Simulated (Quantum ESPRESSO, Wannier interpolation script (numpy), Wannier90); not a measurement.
# TiAg: Hall response under strain, part 2 of 2

How sensitive is the Hall response of TiAg to the lattice?

Quantum ESPRESSO and Wannier90; PBE, plane waves, spinors with spin–orbit coupling; Wannier interpolation.

So far. Step 6 (Sums over the zone): On the meshes from coarse to fine the spin Hall component z:xy at 300 K reads -14, -14 and -12 (hbar/e) S/cm. The value is small, and the last step changes it by about 1. Step 7 (SCF on spinors, Quantum ESPRESSO): The run ends ferromagnetic, in the typed pattern.

## (8) Wannier90

Level of this step: PBE plane-wave DFT on spinors with spin-orbit coupling, PseudoDojo norm-conserving fully relativistic potentials; Wannier functions (Wannier90).

Wannier90 is run for this member, with no localisation steps.

The input, w.win:

```
num_wann = 36
num_bands = 74
exclude_bands = 1-16
dis_win_max = 56.0
dis_froz_max = 18.66
dis_num_iter = 100
dis_conv_tol = 1e-7
dis_mix_ratio = 0.8
num_iter = 0
conv_tol = 1e-6
conv_window = 4
num_print_cycles = 50
guiding_centres = true
spinors = true
spn_formatted = true
write_u_matrices = true
begin projections
f=0.500000,0.500000,0.500000:s;p;d
f=0.000000,0.000000,0.000000:s;p;d
end projections
begin unit_cell_cart
ang
 2.96184135 0.00000000 0.00000000
 0.00000000 2.96184135 0.00000000
 0.00000000 0.00000000 3.91392000
end unit_cell_cart
begin atoms_frac
Ti 0.50000000 0.50000000 0.50000000
Ag 0.00000000 0.00000000 0.00000000
end atoms_frac
mp_grid = 5 5 4
begin kpoints
 0.0000000000 0.0000000000 0.0000000000
 0.0000000000 0.0000000000 0.2500000000
 0.0000000000 0.0000000000 0.5000000000
 ... (the rest of the uniform mesh)
end kpoints
```

Run with:

```console
$ OMP_NUM_THREADS=1 mpirun -n 4 wannier90.x w > wannier90.out
```

What it wrote:

```text
[excerpt: banners, tables of k-points and intermediate centres left out]
                                    SYSTEM
                                    ------
                              Lattice Vectors (Ang)
                    a_1     2.961841   0.000000   0.000000
                    a_2     0.000000   2.961841   0.000000
                    a_3     0.000000   0.000000   3.913920
                   Unit Cell Volume:      34.33488  (Ang^3)
                        Reciprocal-Space Vectors (Ang^-1)
                    b_1     2.121378   0.000000   0.000000
[...]
 All done: wannier90 exiting
```

Read from the output:

```yaml
gauge_invariant_spread: 26.81 Å²
diagonal_spread: 3.23e-5 Å²
off_diagonal_spread: 19.67 Å²
total_spread: 46.48 Å²
```

Interpolated by postw90 (geninterp) along a path through the zone, the model misses the run's bands near the Fermi energy by 17 meV r.m.s. (77 meV at most).

## (9) Sums over the zone

The same sums are made on Wannier90's model.

The input, berry.in:

```
seed = w
model = wannier90
reduce_mesh = true
fermi_energy = 15.65782
temperature = 300
threads = 4
electrons = 15
moments = -0.000 0.000 0.822  -0.000 -0.000 0.059
meshes = 35 35 28  70 70 56  105 105 84
outer_window = 8.01 56.0
frozen_window = 8.01 18.66
l_leaves_out = 2 5  # p shells of the metals
broadening = 0.05
plane = -0.5 -0.5 -0.0  1 0 0  0 1 0
plane_points = 61
node_window = 0.2
node_mesh = 14
```

Run with:

```console
$ python berry.py berry.in
```

What it wrote:

```text
Wannier interpolation of Berry-phase quantities

 bands 74, functions 36, k-points 100 (5 5 4), neighbours 6
 states in the outer window: 68 to 72; frozen: 19 to 24
 subspace: Omega_I = 26.8119 A^2 [...]; least singular value of the projections 1.74e-01; [...]; share on the trial orbitals 0.9942
 total spread 46.4806 A^2
   n      centre (A)                     spread (A^2)
   1    1.4809    1.4809    1.9570     2.0578
   2    1.4809    1.4809    1.9570     2.1135
   3    1.4809    1.4809    1.9570     2.1932
   4    1.4809    1.4809    1.9570     2.2327
   5    1.4809    1.4809    1.9570     2.0312
   6    1.4809    1.4809    1.9570     2.1082
[...]
sums are averaged over 16 operations of the point group (8 with time reversal)
 Fermi level of the model for 15 electrons at 300 K: 15.6913 eV (+33 meV from the typed one)
 model ready after 33 s

 anomalous Hall conductivity at the Fermi level (S/cm)
   mesh            T = 0: yz          zx          xy    |  T: yz          zx          xy       seconds   points summed
   35   35   28          0.0         0.0        23.2  |         0.0         0.0        33.0      51.1     34300
   70   70   56          0.0         0.0        -5.8  |         0.0         0.0        43.1      47.2     28800
  105  105   84          0.0         0.0       104.7  |         0.0         0.0        52.3     118.7     72600
 mesh 35 35 28: spin Hall z:xy x:yz y:zx     -46.2     553.2     152.8; orbital    2807.4    2296.0    2430.8; Nernst   0.000   0.000  -0.243
 mesh 70 70 56: spin Hall z:xy x:yz y:zx     -43.5     542.7     151.1; orbital    2808.3    2312.5    2429.7; Nernst   0.000   0.000   0.259
 mesh 105 105 84: spin Hall z:xy x:yz y:zx     -43.1     532.4     155.3; orbital    2809.9    2350.9    2430.9; Nernst   0.000   0.000   0.063
 largest part removed by the averaging on the shifted mesh 35 35 28 (noise of model and mesh): ahc 7, shc 9, ohc 90

 at the Fermi level, T = 300 K: states below 15.000, density of states 2.189 /eV a cell
 anomalous Nernst conductivity yz zx xy (A/(m K)):     0.000     0.000     0.063
 plasma energies xx yy zz (eV):    5.051    5.051    5.205
 spin moment of the model (muB):    0.000    0.000    1.100
 orbital moment about the atoms (muB):   0.0000   0.0000  -0.0120
 spin Hall conductivity ((hbar/e) S/cm); rows current, columns field
   x         0.0        0.0        0.0
             0.0        0.0      532.4
             0.0     -155.3        0.0
   y         0.0        0.0     -532.4
             0.0        0.0        0.0
           155.3        0.0        0.0
   z         0.0      -43.1        0.0
            43.1        0.0        0.0
             0.0        0.0        0.0
 orbital (atom-centred) Hall conductivity ((hbar/e) S/cm); rows current, columns field
   x         0.0        0.0        0.0
             0.0        0.0     2350.9
             0.0    -2430.9        0.0
   y         0.0        0.0    -2350.9
             0.0        0.0        0.0
          2430.9        0.0        0.0
   z         0.0     2809.9        0.0
         -2809.9        0.0        0.0
             0.0        0.0        0.0
[...]
curvature map on 61 x 61 points: largest |Omega| x y z (A^2)        0.0        0.0       17.7

 touching points of neighbouring bands within 0.2 eV: 25 found (19 s; the search isn't exhaustive)
    k (fractional)              lower band  E-EF (eV)  Chern number
   0.2372   0.2372   0.2360       14      -0.170 line or unresolved
  -0.2372   0.2372   0.2360       14      -0.170 line or unresolved
   0.2372  -0.2372   0.2360       14      -0.170 line or unresolved
  -0.2372  -0.2372  -0.2360       14      -0.170 line or unresolved
   0.4036   0.1823   0.1685       15       0.024       -1
   0.1823   0.4036   0.1685       15       0.024       -1
   0.2107   0.3093   0.5000       15       0.160 line or unresolved
   0.3093   0.2107   0.5000       15       0.160 line or unresolved
   0.2288   0.2280   0.0000       14       0.154 line or unresolved
  -0.4097   0.0906   0.0000       16      -0.101 line or unresolved
   0.0906  -0.4097   0.0000       16      -0.101 line or unresolved
  -0.1823  -0.4036  -0.1685       15       0.024       +1
  -0.4036  -0.1823  -0.1685       15       0.024       +1
  -0.2372  -0.2372   0.2360       14      -0.170 line or unresolved
  -0.1924  -0.4100   0.0000       15      -0.015 line or unresolved
  -0.4100  -0.1924   0.0000       15      -0.015 line or unresolved
   0.2413  -0.2053   0.0000       14       0.137 line or unresolved
  -0.2053   0.2413   0.0000       14       0.137 line or unresolved
  -0.4036  -0.1823   0.1685       15       0.024       -1
  -0.1823  -0.4036   0.1685       15       0.024       -1
   0.2372   0.2372  -0.2360       14      -0.170 line or unresolved
  -0.2372   0.2372  -0.2360       14      -0.170 line or unresolved
   0.2372  -0.2372  -0.2360       14      -0.170 line or unresolved
   0.0126   0.2404   0.0000       14      -0.026 line or unresolved
   0.2404   0.0126   0.0000       14      -0.026 line or unresolved

 done after 278 s
```

It took 4.6 min on 4 threads; peak memory 0.45 GiB.

Counting electrons on the dense mesh moves the Fermi energy by +33 meV from the typed one; the mesh and smearing of the self-consistent run and the miss of the model all enter. All sums of the script use the moved value.

The model follows the run's bands within 1.5 eV of the Fermi energy to 17 meV r.m.s. and 77 meV at worst, inside the 50 and 400 meV that were set as limits.

On the meshes from coarse to fine the Hall conductivity along the spin axis at 300 K reads 33, 43 and 52 S/cm. The last step changes it by about 18 %, so the sum is not converged.

On the meshes from coarse to fine the spin Hall component z:xy at 300 K reads -46, -44 and -43 (hbar/e) S/cm. The last step changes it by under 1 %, so at the Fermi energy the sum has settled for this model.

## (10) The other members

The remaining members follow the same steps, on meshes that follow the cell. Their meshes and the values on the three meshes of the zone sum are listed; a run whose values don't stand shows the reason.

| run | SCF mesh | Wannier mesh | finest sum | net moment (μB) | Hall value where the run is magnetic, else spin Hall, on the three meshes |
| --- | --- | --- | --- | --- | --- |
| volume strain +0.060 | 7×7×5 | 5×5×4 | 100×100×80 | 1.12 | 50, 31, 24 |
| axial strain +0.040 | 7×7×5 | 5×5×3 | 115×115×69 | 1.05 | the model's moment is off |
| volume strain -0.030 | 7×7×5 | 5×5×4 | 105×105×84 | 1.03 | 16, 9, 69 |

## (11) The runs together

| run | Hall conductivity along the spin axis (S/cm) | spin Hall conductivity ((hbar/e) S/cm) | miss along the path near the Fermi energy, r.m.s. (eV) |
| --- | --- | --- | --- |
| unstrained | 32 | -12 | 0.0153 |
| axial strain -0.040 | 52 | -43 | 0.0174 |
| volume strain +0.060 | 24 | -17 | 0.0146 |
| volume strain -0.030 | 69 | -9 | 0.0166 |

The runs together. Anomalous Hall conductivity against shift of the Fermi energy, zero at the neutral filling:

| shift of the Fermi energy (eV) | unstrained (S/cm) | axial strain -0.040 (S/cm) | volume strain +0.060 (S/cm) | volume strain -0.030 (S/cm) |
| --- | --- | --- | --- | --- |
| -1.50 | -42.8 | -132 | -42.8 | -64.6 |
| -1.25 | -264 | -191 | -398 | -267 |
| -1.00 | -64.9 | 258 | -91.6 | -49.9 |
| -0.75 | 236 | 216 | 266 | 217 |
| -0.50 | 124 | 107 | 128 | 79.3 |
| -0.25 | 80.8 | -18 | 114 | 128 |
| 0.00 | 31.7 | 52.3 | 24.3 | 68.7 |
| 0.25 | 17.6 | 56.6 | 28.9 | 14.7 |
| 0.50 | 82.1 | 116 | 62.6 | 110 |
| 0.75 | -28.4 | 166 | -237 | 16.2 |
| 1.00 | -9 | 38.9 | 13.4 | -33.2 |
| 1.25 | 56 | 84.3 | 190 | 61.2 |
| 1.50 | 94.6 | 7.1 | -43.5 | 141 |

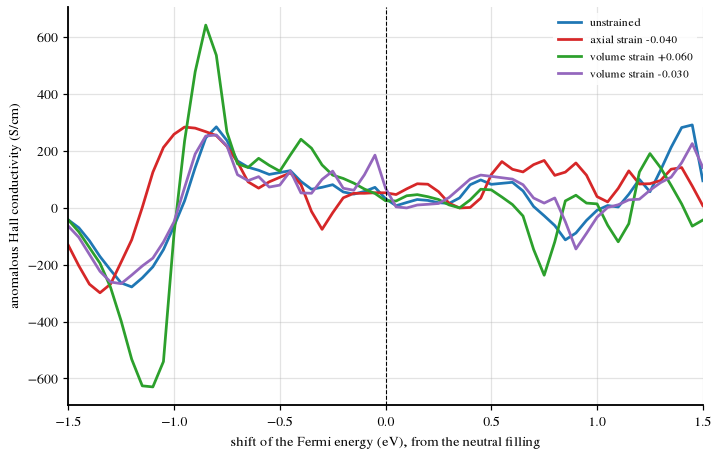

Anomalous Hall conductivity, plotted against shift of the Fermi energy.

## (12) Results

| Property | Result |
| --- | --- |
| Hall conductivity along the spin axis, unstrained | 32 S/cm, in doubt |
| Hall conductivity along the spin axis, axial strain -0.040 | 52 S/cm, in doubt |
| Hall conductivity along the spin axis, volume strain +0.060 | 24 S/cm, in doubt |
| Hall conductivity along the spin axis, volume strain -0.030 | 69 S/cm, in doubt |

**Reading.** The Hall conductivity along the spin axis spans 24 to 69, but some of these values are in doubt, so no trend is shown. Atoms moved with the cell and were not relaxed. In doubt for unstrained: the Hall value (not converged in the mesh) and the spin Hall value (on the coarsest mesh the averaging over the point group removed a part that isn't small against it). In doubt for axial strain -0.040: the Hall value (not converged in the mesh). In doubt for volume strain +0.060: the Hall value (on the coarsest mesh the averaging over the point group removed a part that isn't small against it) and the spin Hall value (on the coarsest mesh the averaging over the point group removed a part that isn't small against it). In doubt for volume strain -0.030: the Hall value (not converged in the mesh) and the spin Hall value (on the coarsest mesh the averaging over the point group removed a part that isn't small against it). The net moments of the self-consistent runs, an atom, are 0.53 μB (unstrained), 0.56 μB (axial strain -0.040), 0.56 μB (volume strain +0.060), 0.53 μB (axial strain +0.040) and 0.52 μB (volume strain -0.030). The last mesh step of the sums reaches 59 S/cm, and differences under that aren't resolved. Axial strain changes the main axis by the stated share at fixed volume. Only the intrinsic part is computed; wherever there are carriers, scattering adds side-jump and skew parts of either sign. The typed magnetic state was kept; it was not shown to be the lowest, and a real sample may order otherwise.

[Logs and program files are shortened in this print: banners, set-up blocks, solver, clock and traceback lines can be left out without a mark of their own.]

[Logs are printed without paths, hosts, clocks, repeated set-up lines and the standing remarks that a program may print on its own settings, such as how far it seeks lower states.]

[Hosts, paths, dates, database ids (printed as entryN), source tags and the programs' standing remarks are cut or masked in the printed files.]

[Where a cell is said to come from a database of computed structures, the database is the Materials Project.]

[Lattice constants of own cells that a recipe calls measured were typed without a cited source.]

[This study's Quantum ESPRESSO runs used version 7.5.]
